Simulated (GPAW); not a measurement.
# BaO (P6_3/mmc): the O K absorption edge, part 2 of 3

Aim: the near-edge shape at the O K edge of BaO (P6_3/mmc), and what the core hole does to it.

GPAW 26.7.0; X-ray absorption from dipole matrix elements to empty bands, plane-wave PAW LDA.

So far. Step 2 (Ground state of the crystal): The mesh shows a gap of 2.27 eV, so the hole is first treated in a charged cell, without the excited electron. Step 3 (Spectrum without a core hole, O atom 3): Main maxima below 24 eV (height): 2.8 eV (1.61), 5.2 eV (2.10), 10.7 eV (0.93), 14.5 eV (1.06) and 22.0 eV (0.90). A K edge sees empty p states on the absorber.

## Step 5: Spectrum with FCH, O atom 3

The holes are 6.6 Å apart. In GPAW the data set carries the hole's charge, so charge=0 means a charged cell and charge=-1 a neutral one. The excited electron is left out and a uniform background balances the charge. After the field has converged, empty bands are computed with the density fixed and the dipole matrix elements are summed.

xas.py

```python
import numpy as np
from ase import Atoms
from ase.parallel import parprint, paropen
from gpaw import GPAW, PW, FermiDirac, Mixer, MixerDif, setup_paths
from gpaw.test import gen
setup_paths.insert(0, '.')
gen('O', name='fch1s', xcname='LDA', corehole=(1, 0, 1), write_xml=True)
from gpaw.mpi import world
world.barrier()

atoms = Atoms('Ba6O6',
    cell=[[0, 6.61406717, 0],
     [-5.72795019, 3.30703359, 0],
     [0, 0, 6.65419919]],
    scaled_positions=[[0.33333333, 0.66666667, 0.75],
     [0.66666667, 0, 0.75],
     [0, 0.33333333, 0.75],
     [0.33333333, 0, 0.25],
     [0.66666667, 0.33333333, 0.25],
     [0, 0.66666667, 0.25],
     [0, 0, 0],
     [0.33333333, 0.33333333, 0],
     [0.66666667, 0.66666667, 0],
     [0, 0, 0.5],
     [0.33333333, 0.33333333, 0.5],
     [0.66666667, 0.66666667, 0.5]],
    pbc=True)
atoms.calc = calc = GPAW(legacy_gpaw=True, mode=PW(500), xc='LDA', setups={6: 'fch1s'},
    kpts={'size': (3, 3, 3), 'gamma': True}, occupations=FermiDirac(0.02),
    charge=0, mixer=Mixer(0.1, 5, 50), maxiter=150,
    convergence={'density': 0.0001}, txt='scf.txt')
energy = atoms.get_potential_energy() + calc.get_reference_energy()
ef = calc.get_fermi_level()
out = dict(energy=energy, fermi=ef, forces=atoms.get_forces().tolist())
parprint(f'all-electron energy {energy:.4f} eV, Fermi level {ef:.4f} eV')
ev = np.array([[calc.get_eigenvalues(k, s) for k in range(len(calc.get_ibz_k_points()))] for s in range(calc.get_number_of_spins())])
out['homo'], out['lumo'], out['counts'] = ev[ev < ef].max(), ev[ev > ef].min(), sorted(set((ev < ef).sum((0, 2)).tolist()))
out['filled'] = (ev[:, 0] < ef).sum(1).tolist()

from ase.units import Ha
from gpaw.xas import dipole_matrix_elements
nb = int(calc.get_number_of_electrons() / 2) + 153
top, nb = nb, nb + 8 + nb // 12
nscf = calc.fixed_density(kpts={'size': (4, 4, 3), 'gamma': True}, nbands=nb,
    convergence={'bands': top, 'eigenstates': 1e-5}, maxiter=60, txt='nscf.txt')
cell = atoms.cell.array
ops = [cell.T @ U.T @ np.linalg.inv(cell.T) for U in nscf.wfs.kd.symmetry.op_scc]
filled = [48]  # bands filled in the ground state, by spin
E = np.arange(-6, 34, 0.1)
fwhm = np.interp(E, [4, 25], [0.9, 3.5])
Y, X, zero, highest = 0, 0, 1e9, 1e9
for spin in range(nscf.get_number_of_spins()):
    wfs = nscf.wfs
    A = dipole_matrix_elements(wfs.setups[6])
    eps = np.zeros((wfs.kd.nibzkpts, nb))
    d = np.zeros((3, A.shape[1], wfs.kd.nibzkpts, nb), complex)
    for kpt in wfs.kpt_u:
        if kpt.s == spin and 6 in kpt.P_ani:
            eps[kpt.k] = kpt.eps_n * Ha
            d[:, :, kpt.k] = (kpt.weight * wfs.nspins / 2) ** 0.5 * np.inner(A, kpt.P_ani[6])
    world.sum(eps)
    world.sum(d)
    T = np.einsum('amkn,bmkn->abkn', d, d.conj()).real
    T = sum(np.einsum('ai,ijkn,bj->abkn', R, T, R) for R in ops) / len(ops)
    empty = np.ones_like(eps, bool) & (np.arange(nb) >= filled[spin])
    zero, highest = min(zero, eps[empty].min()), min(highest, eps[:, top - 1].min())
    lines = [(eps, T, empty)] if spin == 0 else lines + [(eps, T, empty)]
for eps, T, empty in lines:
    f = np.einsum('aakn->akn', T).reshape(3, -1)
    x = eps.ravel() - zero
    w = np.interp(x, E, fwhm) / 2.35482
    g = np.exp(-0.5 * ((E[:, None] - x) / w) ** 2) / (w * (2 * np.pi) ** 0.5)
    Y = Y + (f * empty.ravel()) @ g.T
    X = X + (f * ~empty.ravel()) @ g.T
out.update(E=E.round(2).tolist(), xas=Y.tolist(), xes=X.tolist(), zero=zero, valid=highest - zero, nk=len(eps), nb=nb)
for i in range(0, len(E), 10):
    parprint(f'{E[i]:7.2f}', *(f'{v:10.3e}' for v in Y[:, i]))
import json
with paropen('out.json', 'w') as f:
    json.dump(out, f)
```

Launch:

```
$ OMP_NUM_THREADS=1 mpirun -n 4 gpaw python xas.py
```

Numbers of over 12 decimals in the logs are rounded to 6 here.

The program printed:

```text
Input parameters:
  convergence: {density: 0.0001}
  kpts: {gamma: True,
         size: (3, 3, 3)}
  maxiter: 150
  mixer: {backend: pulay,
          beta: 0.1,
          method: separate,
          nmaxold: 5,
          weight: 50}
  mode: {ecut: 500.0,
         name: pw}
  occupations: {fixmagmom: False,
                name: fermi-dirac,
                width: 0.02}
  setups: {6: fch1s}

Initialize ...

[... PAW data sets ...]

Reference energy: -1338263.423000  # eV

Spin-paired calculation

[... convergence settings ...]
Symmetries present (total): 2
  [... symmetry matrices ...]

27 k-points: 3 x 3 x 3 Monkhorst-Pack grid
14 k-points in the irreducible part of the Brillouin zone
       k-points in crystal coordinates                weights
   0:     0.00000000    0.00000000    0.00000000          1/27
   1:     0.00000000    0.00000000    0.33333333          2/27
   2:     0.00000000    0.33333333   -0.33333333          2/27
   3:     0.00000000    0.33333333    0.00000000          2/27
   4:     0.00000000    0.33333333    0.33333333          2/27
   5:     0.33333333   -0.33333333   -0.33333333          2/27
   6:     0.33333333   -0.33333333    0.00000000          2/27
   7:     0.33333333   -0.33333333    0.33333333          2/27
   8:     0.33333333    0.00000000   -0.33333333          2/27
   9:     0.33333333    0.00000000    0.00000000          2/27
          ...
  13:     0.33333333    0.33333333    0.33333333          2/27

Wave functions: Plane wave expansion
  Cutoff energy: 500.000 eV
  Number of coefficients (min, max): 6337, 6444
  Pulay-stress correction: 0.000000 eV/Ang^3 (de/decut=0.000000)
  Using FFTW library
  Wavefunction extrapolation:
    Improved wavefunction reuse through dual PAW basis

Occupation numbers: Fermi-Dirac:
  width: 0.0200  # eV

Eigensolver
   Davidson(niter=2)

Densities:
  Coarse grid: 35*35*35 grid
  Fine grid: 70*70*70 grid
  Total Charge: 1.000000

Density mixing:
  Method: separate
  Backend: pulay
  Linear mixing parameter: 0.1
  old densities: 5
  Width of damping distribution: 1.1
  Damping of long wavelength oscillations: 50

[... Hamiltonian set-up ...]
Number of atoms: 12
Number of atomic orbitals: 54
Number of bands in calculation: 54
Number of valence electrons: 96
Bands to converge: occupied

... initialized

Initializing position-dependent things.

Density initialized from atomic densities
Creating initial wave functions:
  54 bands from LCAO basis set

          Ba       Ba
            O
             Ba
              O
               Ba
            O   O
         Ba       Ba
              O

                O

Atomic positions and initial magnetic moments

Positions:
   0 Ba    -3.818633    4.409378    4.990649    ( 0.0000,  0.0000,  0.0000)
   1 Ba     0.000000    4.409378    4.990649    ( 0.0000,  0.0000,  0.0000)
   2 Ba    -1.909317    1.102345    4.990649    ( 0.0000,  0.0000,  0.0000)
   3 Ba     0.000000    2.204689    1.663550    ( 0.0000,  0.0000,  0.0000)
   4 Ba    -1.909317    5.511723    1.663550    ( 0.0000,  0.0000,  0.0000)
   5 Ba    -3.818633    2.204689    1.663550    ( 0.0000,  0.0000,  0.0000)
   6 O      0.000000    0.000000    0.000000    ( 0.0000,  0.0000,  0.0000)
   7 O     -1.909317    3.307034    0.000000    ( 0.0000,  0.0000,  0.0000)
   8 O     -3.818633    6.614067    0.000000    ( 0.0000,  0.0000,  0.0000)
   9 O      0.000000    0.000000    3.327100    ( 0.0000,  0.0000,  0.0000)
  10 O     -1.909317    3.307034    3.327100    ( 0.0000,  0.0000,  0.0000)
  11 O     -3.818633    6.614067    3.327100    ( 0.0000,  0.0000,  0.0000)

Unit cell:
           periodic     x           y           z      points  spacing
  1. axis:    yes    0.000000    6.614067    0.000000    35     0.1637
  2. axis:    yes   -5.727950    3.307034    0.000000    35     0.1637
  3. axis:    yes    0.000000    0.000000    6.654199    35     0.1901

  Lengths:   6.614067   6.614067   6.654199
  Angles:   90.000000  90.000000  60.000000

Effective grid spacing dv^(1/3) = 0.1805

iter:   1  -126.143517
iter:   2  -115.656293   -0.68  -0.83
iter:   3  -105.721451   -0.53  -0.94
iter:   4  -104.525622   -1.66  -1.22
iter:   5  -104.208835   -1.82  -1.40
iter:   6  -104.743506   -1.19  -1.66
iter:   7  -103.954165   -1.65  -1.60
iter:   8  -103.951094   -2.92  -2.18
iter:   9  -103.947843c  -3.27  -2.27
iter:  10  -103.947593c  -3.37  -2.51
iter:  11  -103.946458c  -4.24  -2.73
iter:  12  -103.946493c  -4.92  -2.77
iter:  13  -103.946597c  -4.55  -2.87
iter:  14  -103.946860c  -4.49  -3.15
iter:  15  -103.946560c  -5.52  -3.12
iter:  16  -103.946508c  -4.87  -3.36
iter:  17  -103.946462c  -5.57  -3.71
iter:  18  -103.946458c  -6.66  -4.06c
iter:  19  -103.946458c  -7.46c -4.50c

Converged after 19 iterations.

Dipole moment: (0.000000, 0.000000, 0.000000) |e|*Ang

Energy contributions relative to reference atoms: (reference = -1338263.423000)

Kinetic:        +22.858221
Potential:      -34.025141
External:        +0.000000
XC:             -92.635179
Entropy (-ST):   -0.000000
Local:           -0.144358
SIC:             +0.000000
--------------------------
Free energy:   -103.946458
Extrapolated:  -103.946458

Showing only first 2 kpts
 Kpt  Band  Eigenvalues  Occupancy
  0    46      6.45519    2.00000
  0    47      7.00095    2.00000
  0    48      9.84291    0.00000
  0    49     10.68473    0.00000

  1    46      6.89930    2.00000
  1    47      6.89930    2.00000
  1    48     10.48745    0.00000
[...]
Fermi level: 8.23721

Gap: 2.546 eV
Transition (v -> c):
  (s=0, k=0, n=47, [0.00, 0.00, 0.00]) -> (s=0, k=6, n=48, [0.33, -0.33, 0.00])
Direct/indirect transitions are different
Direct gap: 2.627 eV
Transition at: (s=0, k=6, n=47, [0.33, -0.33, 0.00])

Forces in eV/Ang:
  0 Ba    0.44212    0.25526   -0.51582
  1 Ba   -0.00000   -0.51049   -0.51605
  2 Ba   -0.44210    0.25524   -0.51605
  3 Ba    0.00000    0.51049    0.51605
  4 Ba   -0.44212   -0.25526    0.51582
  5 Ba    0.44210   -0.25524    0.51605
  6 O     0.00000    0.00000    0.00000
  7 O    -0.00007    0.00011    0.00000
  8 O     0.00007   -0.00011   -0.00000
  9 O     0.00000    0.00000    0.00000
 10 O    -0.00007    0.00012    0.00000
 11 O     0.00007   -0.00012   -0.00000
Scalar-relativistic atomic LDA calculation for O (Oxygen, Z=8)
Core hole in 1s state (1s occupation: 1.0)
300 radial gridpoints.
|------------------------------------------------|
|------------------------------------------------|
[... the atom generator's iteration count ...]

Energy contributions:
-------------------------
Kinetic:      +54.046737
XC:            -5.876031
Potential:   -102.458324
-------------------------
Total:        -54.287618

state      eigenvalue         ekin         rmax
-----------------------------------------------
1s^1.0 :   -21.731873    30.611423        0.127
2s^2.0 :    -1.594915     4.066245        0.801
2p^4.0 :    -1.067100     3.825706        0.682
-----------------------------------------------
(units: Bohr and Hartree)

Generating PAW setup
Kinetic energy of the core from tauc = 30.636371
Cutoffs:
rc(s)=1.300
rc(p)=1.130
rc(d)=1.170
rc(vbar)=1.300
rc(comp)=1.260
rc(nct)=1.300

Kinetic energy of the core states: 30.611423
Charge: 1.0
Core electrons: 1.0
Valence electrons: 6.0
Pseudo-core charge: 0.000198
Shape function alpha=6.299
Pseudo-electron charge 5.280306
state    eigenvalue         norm
--------------------------------
2s(2) :    -1.594915     1.065643
*s    :    -0.594915
2p(4) :    -1.067100     0.787205
*p    :    -0.067100
*d    :     0.000000
--------------------------------

Diagonalizing with gridspacing h=0.050

state   all-electron     PAW
-------------------------------
2s:      -1.594915    -1.596334
2p:      -1.067100    -1.073375
*d:                   -0.060686
*f:                   -0.013559
-------------------------------
all-electron energy -1338367.3695 eV, Fermi level 8.2372 eV
[...]
31.00  4.656e-05  4.656e-05  4.445e-05
  32.00  4.919e-05  4.920e-05  4.006e-05
  33.00  5.255e-05  5.256e-05  3.964e-05
```

Elapsed: 5.3 min, on 4 MPI ranks of Arm Neoverse V2, shared host; peak memory 0.56 GiB; 21 min of CPU time.

The O K spectrum, O atom 3, full core hole (charged cell) (energy from the lowest empty level; intensity scaled to a mean of 1 over the first 20 eV; polarised curves are means over the symmetry-equivalent atoms):

```csv
E (eV),isotropic,ε ⊥ c,ε ∥ c
-2.0,0.00,0.00,0.00
-0.5,0.00,0.00,0.00
1.0,0.51,0.26,1.01
2.5,1.94,2.55,0.72
4.0,1.73,1.58,2.02
5.5,1.42,1.32,1.64
7.0,0.78,0.63,1.09
8.5,0.61,0.48,0.87
10.0,0.90,0.97,0.75
11.5,0.90,0.93,0.82
13.0,0.95,1.00,0.86
14.5,1.05,1.06,1.03
16.0,0.91,0.94,0.85
17.5,0.84,0.93,0.67
19.0,0.73,0.78,0.64
20.5,0.98,0.93,1.06
22.0,1.02,0.95,1.16
23.5,0.82,0.82,0.83
25.0,0.72,0.73,0.70
26.5,0.72,0.66,0.83
28.0,0.77,0.68,0.96
29.5,0.79,0.73,0.90
```

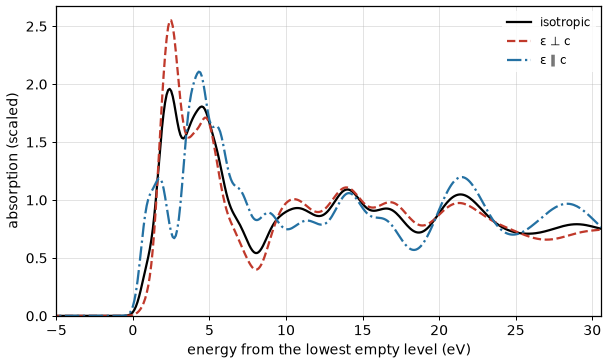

The O K edge, O atom 3, full core hole (charged cell): main maxima at 2.4, 4.5 and 14.0 eV.

Main maxima below 24 eV (height): 2.4 eV (1.96), 4.5 eV (1.81), 10.7 eV (0.93), 14.0 eV (1.09) and 21.4 eV (1.05). 

The hole costs E(hole) − E(ground) = 524.02 eV, and the lowest empty level of the hole cell on the spectrum's mesh lies at 9.29 eV, which puts the zero at 533.31 eV. One term is added: -8.83 eV, since the hole is spin-paired here and a spin-polarised one costs that much less in the free atom (computed apart). The photon energy is then 524.48 eV. The functional and the charged cell's background leave an error in such absolute values: in the free atom LDA prices this hole 4.1 eV below PBE (computed apart), and PBE is itself good to a few eV.

## Step 6: Spectrum with HCH, O atom 3

The holes are 6.6 Å apart. The data set carries half a charge, which charge=0 leaves uncompensated but for the background. Half a hole is Slater's transition state, a compromise that weakens the attraction. After the field has converged, empty bands are computed with the density fixed and the dipole matrix elements are summed.

Changed against the first core-hole run: core hole from full to half.

Edit xas.py of step 5 so:

```diff
@@ -6,3 +6,3 @@
 setup_paths.insert(0, '.')
-gen('O', name='fch1s', xcname='LDA', corehole=(1, 0, 1), write_xml=True)
+gen('O', name='hch1s', xcname='LDA', corehole=(1, 0, 0.5), write_xml=True)
 from gpaw.mpi import world
@@ -27,3 +27,3 @@
     pbc=True)
-atoms.calc = calc = GPAW(legacy_gpaw=True, mode=PW(500), xc='LDA', setups={6: 'fch1s'},
+atoms.calc = calc = GPAW(legacy_gpaw=True, mode=PW(500), xc='LDA', setups={6: 'hch1s'},
     kpts={'size': (3, 3, 3), 'gamma': True}, occupations=FermiDirac(0.02),
```

The program printed:

```text
Input parameters:
  convergence: {density: 0.0001}
  kpts: {gamma: True,
         size: (3, 3, 3)}
  maxiter: 150
  mixer: {backend: pulay,
          beta: 0.1,
          method: separate,
          nmaxold: 5,
          weight: 50}
  mode: {ecut: 500.0,
         name: pw}
  occupations: {fixmagmom: False,
                name: fermi-dirac,
                width: 0.02}
  setups: {6: hch1s}

Initialize ...

[...]
*p    :     0.332066
*d    :     0.000000
--------------------------------

Diagonalizing with gridspacing h=0.050

state   all-electron     PAW
-------------------------------
2s:      -1.207218    -1.208471
2p:      -0.667934    -0.672941
*d:                    0.000894
*f:                    0.033554
-------------------------------
all-electron energy -1338637.1812 eV, Fermi level 8.1105 eV
[...]
32.00  5.281e-05  5.281e-05  4.747e-05
  33.00  5.630e-05  5.633e-05  4.536e-05
[key lines of the parts left out:]
Converged after 22 iterations.
Dipole moment: (0.000000, 0.000000, 0.000000) |e|*Ang
Free energy:    -88.342618
Fermi level: 8.11051
```

Run time: 5.4 min. Hardware: 4 MPI ranks; peak memory 0.57 GiB; 21 min of CPU time.

```csv
E (eV),first run,this run
-2.0,0.00,0.00
-1.0,0.00,0.00
0.0,0.03,0.03
1.0,0.51,0.45
2.0,1.75,1.43
3.0,1.61,1.68
4.0,1.73,1.62
5.0,1.67,2.02
6.0,1.12,1.38
7.0,0.78,0.96
8.0,0.54,0.61
9.0,0.75,0.74
10.0,0.90,0.85
11.0,0.93,0.89
12.0,0.86,0.83
13.0,0.95,0.87
14.0,1.09,1.04
15.0,0.97,0.98
16.0,0.91,0.89
17.0,0.91,0.88
18.0,0.77,0.74
19.0,0.73,0.67
20.0,0.89,0.78
21.0,1.03,0.93
22.0,1.02,0.97
23.0,0.89,0.89
24.0,0.77,0.77
25.0,0.72,0.69
26.0,0.71,0.66
27.0,0.73,0.66
28.0,0.77,0.70
29.0,0.79,0.73
30.0,0.77,0.72
```

The scaled spectrum changes by 11 % r.m.s. Another feature, at 4.8 eV (2.06), becomes the highest below 16 eV; the one at 2.4 eV (1.96) is now at 2.6 eV (1.78).

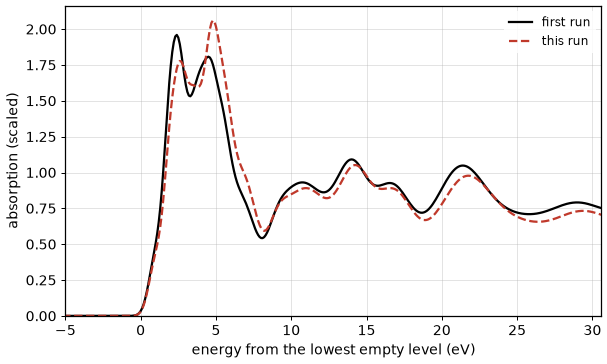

The effect of the change (core hole from full to half).

## Step 7: Cell without a hole, the energy reference

The cell and mesh change for the next run, so it gets a reference energy of its own.

scf.py

```python
import numpy as np
from ase import Atoms
from ase.parallel import parprint, paropen
from gpaw import GPAW, PW, FermiDirac, Mixer, MixerDif, setup_paths
from gpaw.test import gen
setup_paths.insert(0, '.')
gen('O', name='nch1s', xcname='LDA', corehole=(1, 0, 0), write_xml=True)
from gpaw.mpi import world
world.barrier()

atoms = Atoms('Ba2O2',
    cell=[[1.90931673, -3.30703359, 0],
     [-1.90931673, -3.30703359, 0],
     [0, 0, -6.65419919]],
    scaled_positions=[[0.33333333, 0.33333333, 0.25],
     [0.66666667, 0.66666667, 0.75],
     [0, 0, 0],
     [0, 0, 0.5]],
    pbc=True)
atoms.calc = calc = GPAW(legacy_gpaw=True, mode=PW(500), xc='LDA', setups={2: 'nch1s'},
    kpts={'size': (5, 5, 3), 'gamma': True}, occupations=FermiDirac(0.02),
    charge=0, mixer=Mixer(0.1, 5, 50), maxiter=150,
    convergence={'density': 0.0001}, txt='scf.txt')
energy = atoms.get_potential_energy() + calc.get_reference_energy()
ef = calc.get_fermi_level()
out = dict(energy=energy, fermi=ef, forces=atoms.get_forces().tolist())
parprint(f'all-electron energy {energy:.4f} eV, Fermi level {ef:.4f} eV')
ev = np.array([[calc.get_eigenvalues(k, s) for k in range(len(calc.get_ibz_k_points()))] for s in range(calc.get_number_of_spins())])
out['homo'], out['lumo'], out['counts'] = ev[ev < ef].max(), ev[ev > ef].min(), sorted(set((ev < ef).sum((0, 2)).tolist()))
out['filled'] = (ev[:, 0] < ef).sum(1).tolist()
import json
with paropen('out.json', 'w') as f:
    json.dump(out, f)
```

Launch:

```
$ OMP_NUM_THREADS=1 mpirun -n 4 gpaw python scf.py
```

The program printed:

```text
Input parameters:
  convergence: {density: 0.0001}
  kpts: {gamma: True,
         size: (5, 5, 3)}
  maxiter: 150
  mixer: {backend: pulay,
          beta: 0.1,
          method: separate,
          nmaxold: 5,
          weight: 50}
  mode: {ecut: 500.0,
         name: pw}
  occupations: {fixmagmom: False,
                name: fermi-dirac,
                width: 0.02}
  setups: {2: nch1s}

Initialize ...

[...]
2s(2) :    -0.872866     1.079797
*s    :     0.127134
2p(4) :    -0.337925     0.876472
*p    :     0.662075
*d    :     0.000000
--------------------------------

Diagonalizing with gridspacing h=0.050

state   all-electron     PAW
-------------------------------
2s:      -0.872866    -0.873954
2p:      -0.337925    -0.341740
*d:                    0.050276
*f:                    0.077289
-------------------------------
all-electron energy -446297.1280 eV, Fermi level 8.0435 eV
[key lines of the parts left out:]
Converged after 17 iterations.
Dipole moment: (-0.000000, 0.000000, -0.000000) |e|*Ang
Free energy:    -25.764721
Fermi level: 8.04350
```

Elapsed: 5.7 s, on 4 MPI ranks; peak memory 0.18 GiB.

(Continued in part 3 of 3.)

[Banner, clock and machine lines of the logs are left out without a mark of their own.]

[Logs are printed without paths, hosts, clocks, repeated set-up lines and the standing remarks that a program may print on its own settings, such as how far it seeks lower states.]

[Hosts, paths, dates, database ids (printed as entryN), source tags and the programs' standing remarks are cut or masked in the printed files.]

[Lists of maxima count a maximum above −3 eV only where it reaches 4 % of the highest in the window and stands out from its surroundings by 2 % of it (1.5 % where it reaches 55 %); shoulders and weaker maxima are passed over, and of the rest the first, up to two pre-edge ones and the few strongest are named.]
